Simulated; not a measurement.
# BN: one atom moved over a plane, part 2 of 2

This session takes BN and sets out to map the energy of atom 1 (B) over a plane.

DFT r2SCAN, scalar-relativistic, plane waves, PAW. The steps go on from the part before.

### 5 Point p = -0.200, q = -0.100

input.yaml reads:

```yaml
crystal:
  lattice:
    - [0.0, 1.813001, 1.813001]
    - [1.813001, 0.0, 1.813001]
    - [1.813001, 1.813001, 0.0]
  atoms:
    - { symbol: B, position: [0.0275785838, -0.0275785838, -0.0827357514] }
    - { symbol: "N", position: [0.75, 0.75, 0.75] }
basis:
  ecutwfc: 500
kpoints:
  mp_grid: { grid: [12, 12, 12] }
hamiltonian:
  xc: r2scan
scf:
  occupations: { method: gaussian, width: 0.05 }
output:
  forces: true
  stress: true
  eigenvalues: true
  write_density: true
  write_potential: true
  elf: true
  volumetric_format: npy
```

The run is started by

```bash
dft run input.yaml --threads 1 --pin off --max-ram 2560MiB --backend cpu --events-out ev --progress --plain --runs-dir out
```

What it wrote:

```text
[... 34 lines left out ...]
SCF 1 converged in 6 iterations: F = -543.426121 eV  dr2 = 1.52e-9
SCF converged after 6 iterations
Free energy (F): -543.426121 eV
Harris-Foulkes:  -543.426121 eV  (|F-HF|=1.30e-9)
Internal energy: -543.426121 eV  (E = F + TS)
E sigma→0 (E₀):  -543.426121 eV
Fermi energy:    13.685022 eV
--- Per-component energies (eV) ---
  E_band       = 20.800234
  E_kinetic    = 186.282987
  E_local      = -179.694204  (includes V_loc(G=0)·N_el)
  E_nonlocal   = 56.434296
  E_hartree    = 50.900630
  E_xc         = -92.249130
  E_vxc        = -127.718942  (∫ρ·V_xc dr)
  E_paw        = -209.635431  (= ΣΔE_a)
  E_vpaw       = -23.334056  (= ΣTr[D̂ρ^β])
  E_aug_tail   = 0.000020  (compensation charges beyond the density's cutoff)
  E_vtau       = 7.029106  (kinetic-family band-sum trace: ∫τ·v_τ [+ j·A + Jᵃ·Aᵃ] dr)
  E_ewald      = -355.417283
  E_core_change = -0.048007  (= ΣΔE_core)
  E_smearing   = -0.000000  (= −TS)
  E_closure    = 0.000000  (closes the sum)
  Σ components = -543.426121   (vs F -543.426121, Δ=0.00e0)
--- Forces (eV/Å), atoms counted from 1 ---
  atom   1  B      4.41530868     2.47724472     1.87445787
  atom   2  N     -4.41529527    -2.47723674    -1.87444667
  max |Σ_I F_I| component: 1.34e-5 eV/Å
--- Stress (GPa, compression-positive) ---
        6.550917      12.085057       1.455527
       12.084922       9.677556       1.720116
        1.455418       1.720201      11.600588
  P = ⅓ Tr σ = 9.2764 GPa (92.764 kbar)
--- Band table (eV; the first three rows and the last of 868) ---
  k-point 0: bands = ["-10.3605", "8.5115", "11.1511", "12.1778", "19.7927", "19.8721", "21.4684", "22.9650"]
  k-point 1: bands = ["-10.1856", "8.3760", "10.7748", "11.3400", "19.7894", "20.4792", "21.7940", "23.2320"]
  k-point 2: bands = ["-9.6687", "7.8525", "8.7933", "10.8282", "19.8847", "21.0546", "22.8582", "23.8746"]
  k-point 867: bands = ["-6.2763", "-0.6081", "8.3393", "10.0391", "20.4729", "21.9317", "25.2359", "27.6643"]
```

Wall time 7.1 s (1 thread of AMD EPYC 9R45 (Zen 5), shared host); peak memory 0.49 GiB.

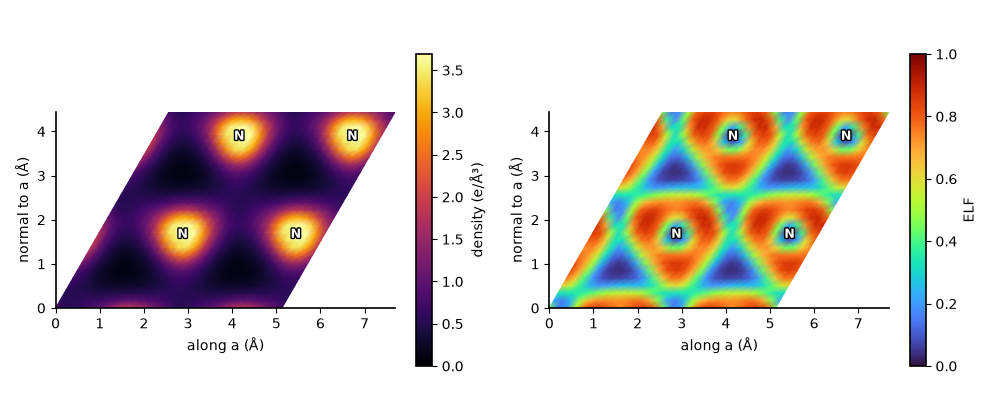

Density (left) and ELF (right) in a lattice plane of the grid's cell (edges 2.56 and 2.56 Å, at 0.750 of the third edge), which holds N. Only atoms in the plane are labelled. Both are smooth fields of the valence electrons: close to the nuclei they are not physical.

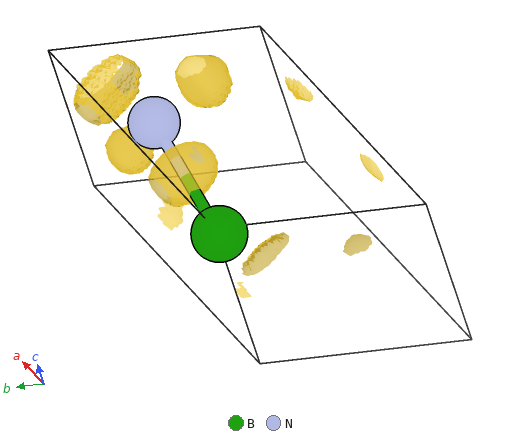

Surface of ELF = 0.85, drawn in one cell.

Outside the cores ELF peaks at 0.94 on the B–N line, 0.6 Å from B; 0.91 on the N–B line, 0.8 Å from N.

### 6 p = -0.100, q = 0.000

Changes to input.yaml since step 5:

```diff
@@ -6,3 +6,3 @@
   atoms:
-    - { symbol: B, position: [0.0275785838, -0.0275785838, -0.0827357514] }
+    - { symbol: B, position: [0.0275785838, -0.0275785838, -0.0275785838] }
     - { symbol: "N", position: [0.75, 0.75, 0.75] }
@@ -20,5 +20 @@
   eigenvalues: true
-  write_density: true
-  write_potential: true
-  elf: true
-  volumetric_format: npy
```

The run is started by

```bash
dft run input.yaml --threads 1 --pin off --max-ram 2560MiB --backend cpu --events-out ev --progress --plain --runs-dir out
```

What it wrote:

```text
Warning: RAYON_NUM_THREADS=1 ignored (pool sized by the plan → 1); use --threads N
[... 10 set-up lines as earlier in the session ...]
Crystal: 2 atoms, lattice volume = 11.919 Å³
Basis set: ecut = 500 eV, 307 PW (Γ), exchange–correlation on 80×80×80 points (64 copies of the dense FFT grid, shifted against one another)
Bands: 8, of which v1, the nominal top of the filled ones, is band 4 counted from 1 (3 counted from 0)
Symmetry: 4 space group operations
Space group: Imm2 (ITA 44), of the structure as read, at distance tolerance 2.3e-5 Å
k-points: 280 of 1728 (time reversal used)
[... 10 set-up lines as earlier in the session ...]
SCF iter   1: F=—  HF=-543.797786 eV  |F-HF|=—  |Δ(HF+E_count)|=         —  Δρ=1.19e-2  dr2=1.31e-2  dr2_τ=3.21e-1  ethr=1.77e-3  ⟨swp⟩=4.6  Hψ=14809  notcnv=0
preconditioner: auto → none  [insulator: Δε(μ)=4.036 eV  Ē_g=21.189 eV  σ=0.050 eV  W_gap=1.00  n_scr=0 (ndim 8)  ℏωp=30.4 eV  f_vac=0.000  D(μ)=0.00/eV (n_scr^D=0)  ε∞_Penn≈3.1]
SCF iter   2: F=—  HF=-543.886792 eV  |F-HF|=—  |Δ(HF+E_count)|=   8.90e-2  Δρ=6.51e-3  dr2=1.83e-3  dr2_τ=2.54e-4  ethr=1.63e-4  ⟨swp⟩=2.0  Hψ=6720  notcnv=0
SCF iter   3: F=—  HF=-543.887069 eV  |F-HF|=—  |Δ(HF+E_count)|=   2.78e-4  Δρ=1.75e-3  dr2=1.35e-4  dr2_τ=3.06e-5  ethr=2.29e-5  ⟨swp⟩=1.7  Hψ=2657  notcnv=0
SCF iter   4: F=—  HF=-543.887089 eV  |F-HF|=—  |Δ(HF+E_count)|=   1.93e-5  Δρ=1.70e-4  dr2=1.91e-6  dr2_τ=2.00e-7  ethr=1.69e-6  ⟨swp⟩=2.0  Hψ=3332  notcnv=0
SCF iter   5: F=—  HF=-543.887089 eV  |F-HF|=—  |Δ(HF+E_count)|=   6.36e-7  Δρ=6.32e-5  dr2=3.81e-7  dr2_τ=1.72e-8  ethr=2.39e-8  ⟨swp⟩=2.6  Hψ=3352  notcnv=0
SCF iter   6: F=-543.887089 eV  HF=-543.887089 eV  |F-HF|=1.68e-9  |Δ(HF+E_count)|=   1.83e-8  Δρ=1.04e-5  dr2=9.02e-9  dr2_τ=2.80e-10  ethr=1.25e-9  ⟨swp⟩=5.0  Hψ=11200  notcnv=0
SCF 1 converged in 6 iterations: F = -543.887089 eV  dr2 = 9.02e-9
SCF converged after 6 iterations
Free energy (F): -543.887089 eV
Harris-Foulkes:  -543.887089 eV  (|F-HF|=1.68e-9)
Internal energy: -543.887089 eV  (E = F + TS)
E sigma→0 (E₀):  -543.887089 eV
Fermi energy:    13.685960 eV
--- Per-component energies (eV) ---
  E_band       = 21.076548
  E_kinetic    = 185.532936
  E_local      = -176.799267  (includes V_loc(G=0)·N_el)
  E_nonlocal   = 55.899069
  E_hartree    = 50.073802
  E_xc         = -92.180457
  E_vxc        = -127.586564  (∫ρ·V_xc dr)
  E_paw        = -209.444085  (= ΣΔE_a)
  E_vpaw       = -23.114360  (= ΣTr[D̂ρ^β])
  E_aug_tail   = 0.000020  (compensation charges beyond the density's cutoff)
  E_vtau       = 6.998202  (kinetic-family band-sum trace: ∫τ·v_τ [+ j·A + Jᵃ·Aᵃ] dr)
  E_ewald      = -356.921101
  E_core_change = -0.048007  (= ΣΔE_core)
  E_smearing   = -0.000000  (= −TS)
  E_closure    = 0.000000  (closes the sum)
  Σ components = -543.887089   (vs F -543.887089, Δ=0.00e0)
--- Forces (eV/Å), atoms counted from 1 ---
  atom   1  B      2.31366995     0.00000000    -0.00000000
  atom   2  N     -2.31366425    -0.00000000     0.00000000
  max |Σ_I F_I| component: 5.69e-6 eV/Å
--- Stress (GPa, compression-positive) ---
       -2.971779       0.000000      -0.000000
       -0.000000      -1.941683       0.274205
       -0.000000       0.274205      -1.941683
  P = ⅓ Tr σ = -2.2850 GPa (-22.850 kbar)
--- Band table (eV; the first three rows and the last of 280) ---
  k-point 0: bands = ["-10.3286", "9.8441", "10.9507", "11.6510", "19.8579", "20.2058", "21.2650", "21.7807"]
  k-point 1: bands = ["-10.1543", "9.6877", "10.2342", "11.1797", "19.9978", "20.6613", "21.5445", "22.2436"]
  k-point 2: bands = ["-9.6388", "8.0340", "9.2963", "10.6902", "20.2769", "21.2624", "22.2156", "23.5504"]
  k-point 279: bands = ["-4.4401", "2.7489", "3.9173", "4.3194", "20.7807", "24.8135", "25.4875", "27.6875"]
```

It took 1.9 s on 1 thread of AMD EPYC 9R45 (Zen 5), shared host; peak memory 0.39 GiB.

### 7 p = -0.100, q = -0.100

Changes to input.yaml since step 6:

```diff
@@ -6,3 +6,3 @@
   atoms:
-    - { symbol: B, position: [0.0275785838, -0.0275785838, -0.0275785838] }
+    - { symbol: B, position: [0.0, 0.0, -0.0551571676] }
     - { symbol: "N", position: [0.75, 0.75, 0.75] }
```

The run is started by

```bash
dft run input.yaml --threads 1 --pin off --max-ram 2560MiB --backend cpu --events-out ev --progress --plain --runs-dir out
```

What it wrote:

```text
Warning: RAYON_NUM_THREADS=1 ignored (pool sized by the plan → 1); use --threads N
[... 10 set-up lines as earlier in the session ...]
Crystal: 2 atoms, lattice volume = 11.919 Å³
Basis set: ecut = 500 eV, 307 PW (Γ), exchange–correlation on 80×80×80 points (64 copies of the dense FFT grid, shifted against one another)
Bands: 8, of which v1, the nominal top of the filled ones, is band 4 counted from 1 (3 counted from 0)
[... 2 set-up lines as earlier in the session ...]
k-points: 476 of 1728 (time reversal used)
[... 10 set-up lines as earlier in the session ...]
SCF iter   1: F=—  HF=-543.680048 eV  |F-HF|=—  |Δ(HF+E_count)|=         —  Δρ=1.21e-2  dr2=1.34e-2  dr2_τ=3.25e-1  ethr=1.77e-3  ⟨swp⟩=4.7  Hψ=25201  notcnv=0
preconditioner: auto → none  [insulator: Δε(μ)=3.647 eV  Ē_g=21.196 eV  σ=0.050 eV  W_gap=1.00  n_scr=0 (ndim 8)  ℏωp=30.4 eV  f_vac=0.000  D(μ)=0.00/eV (n_scr^D=0)  ε∞_Penn≈3.1]
SCF iter   2: F=—  HF=-543.767847 eV  |F-HF|=—  |Δ(HF+E_count)|=   8.78e-2  Δρ=6.55e-3  dr2=1.86e-3  dr2_τ=2.63e-4  ethr=1.68e-4  ⟨swp⟩=2.0  Hψ=11424  notcnv=0
SCF iter   3: F=—  HF=-543.768156 eV  |F-HF|=—  |Δ(HF+E_count)|=   3.09e-4  Δρ=1.78e-3  dr2=1.39e-4  dr2_τ=3.12e-5  ethr=2.32e-5  ⟨swp⟩=1.6  Hψ=4426  notcnv=0
SCF iter   4: F=—  HF=-543.768179 eV  |F-HF|=—  |Δ(HF+E_count)|=   2.35e-5  Δρ=1.69e-4  dr2=1.86e-6  dr2_τ=2.06e-7  ethr=1.74e-6  ⟨swp⟩=2.0  Hψ=5615  notcnv=0
SCF iter   5: F=—  HF=-543.768179 eV  |F-HF|=—  |Δ(HF+E_count)|=   1.49e-7  Δρ=6.04e-5  dr2=3.42e-7  dr2_τ=1.59e-8  ethr=2.33e-8  ⟨swp⟩=2.5  Hψ=5677  notcnv=0
SCF iter   6: F=-543.768179 eV  HF=-543.768179 eV  |F-HF|=3.16e-10  |Δ(HF+E_count)|=   2.25e-8  Δρ=9.11e-6  dr2=6.07e-9  dr2_τ=2.95e-10  ethr=1.25e-9  ⟨swp⟩=5.0  Hψ=19042  notcnv=0
SCF 1 converged in 6 iterations: F = -543.768179 eV  dr2 = 6.07e-9
SCF converged after 6 iterations
Free energy (F): -543.768179 eV
Harris-Foulkes:  -543.768179 eV  (|F-HF|=3.16e-10)
Internal energy: -543.768179 eV  (E = F + TS)
E sigma→0 (E₀):  -543.768179 eV
Fermi energy:    13.743740 eV
--- Per-component energies (eV) ---
  E_band       = 21.005375
  E_kinetic    = 185.724397
  E_local      = -177.540371  (includes V_loc(G=0)·N_el)
  E_nonlocal   = 56.035942
  E_hartree    = 50.285504
  E_xc         = -92.197553
  E_vxc        = -127.619837  (∫ρ·V_xc dr)
  E_paw        = -209.493307  (= ΣΔE_a)
  E_vpaw       = -23.171046  (= ΣTr[D̂ρ^β])
  E_aug_tail   = 0.000020  (compensation charges beyond the density's cutoff)
  E_vtau       = 7.006166  (kinetic-family band-sum trace: ∫τ·v_τ [+ j·A + Jᵃ·Aᵃ] dr)
  E_ewald      = -356.534805
  E_core_change = -0.048007  (= ΣΔE_core)
  E_smearing   = -0.000000  (= −TS)
  E_closure    = 0.000000  (closes the sum)
  Σ components = -543.768179   (vs F -543.768179, Δ=0.00e0)
--- Forces (eV/Å), atoms counted from 1 ---
  atom   1  B      2.35357329     2.35357329     0.94046794
  atom   2  N     -2.35356188    -2.35356188    -0.94046869
  max |Σ_I F_I| component: 1.14e-5 eV/Å
--- Stress (GPa, compression-positive) ---
        0.256079       6.199785       0.592773
        6.199785       0.256079       0.592773
        0.592741       0.592741       1.509353
  P = ⅓ Tr σ = 0.6738 GPa (6.738 kbar)
--- Band table (eV; the first three rows and the last of 476) ---
  k-point 0: bands = ["-10.3372", "9.4320", "10.9559", "11.9068", "19.7504", "20.1946", "21.2694", "22.1354"]
  k-point 1: bands = ["-10.1624", "9.2577", "10.8115", "10.8474", "20.1987", "20.3542", "21.6355", "22.4631"]
  k-point 2: bands = ["-9.6453", "8.1761", "9.1953", "10.4529", "20.6698", "20.6877", "22.4820", "23.4809"]
  k-point 475: bands = ["-6.1657", "-0.4673", "8.5252", "9.6470", "20.9602", "22.2503", "23.9110", "27.6467"]
```

Run time: 3 s. Hardware: 1 thread of AMD EPYC 9R45 (Zen 5), shared host; peak memory 0.43 GiB.

### 8 Results of the scan

```tsv
point	energy above the reference (meV/cell)	pressure (GPa)	largest force (eV/Å)
p = -0.200, q = -0.200	939.0	18.6	7.60
p = -0.200, q = 0.000	452.9	6.1	4.33
p = -0.200, q = -0.100	577.9	9.3	5.40
p = -0.100, q = 0.000	116.9	-2.3	2.31
p = -0.100, q = -0.100	235.8	0.7	3.46
```

### 9 Summary of results

This closing draws on all 2 parts.

| quantity | value |
| --- | --- |
| points finished | 5 |
| costliest of them | 939.0 meV/cell at p = -0.200, q = -0.200 |

**Reading.** No fit is made from so few points.
